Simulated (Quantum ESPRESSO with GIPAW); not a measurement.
# ³¹P NMR spectrum of AlPO₄, calculated

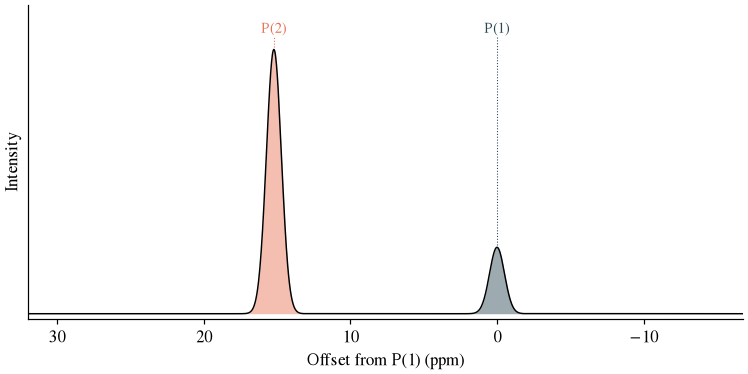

AlPO₄ (space group F4̄3m, No. 216). GIPAW with PBEsol, as programmed for Quantum ESPRESSO, gave the shielding tensors, after the atoms had been relaxed in the given cell. No reference is used here: the axis counts from the most shielded site, P(1). The spectrum is drawn from the tensors for spinning at 12.5 kHz in 14.1 T, with lines 1.2 ppm wide; couplings between nuclei are left out.

```
site                                      neighbours  atoms in the computed cell  offset (ppm)
P(2)  four O at 1.51 to 1.53 Å, all of them bridging                           4          15.2
P(1)          four O at 1.52 Å, all of them bridging                           1           0.0
```

The areas stand as 4 : 1, as the numbers of atoms on the sites do. The scale runs to the left, so the line farthest to the right belongs to the most shielded site, P(1). NMR of AlPO₄ has been measured on another structure (R3̄).

Measured cost of this study's runs, whether or not they are used above (PBEsol, AlPO4, 30 atoms, k-mesh 2×2×2, cutoff 55 Ry), all on 8 MPI ranks of Arm Neoverse N1, shared host:

| program | run | wall time |
| --- | --- | --- |
| Quantum ESPRESSO's pw.x | SCF | 8.3 min |
| Quantum ESPRESSO's gipaw.x | NMR shieldings | 43 min |

Each time is that of one step. Some steps read the files of earlier runs, which need not all be listed here.

[This study's Quantum ESPRESSO runs used a patched development version (8.0dev).]
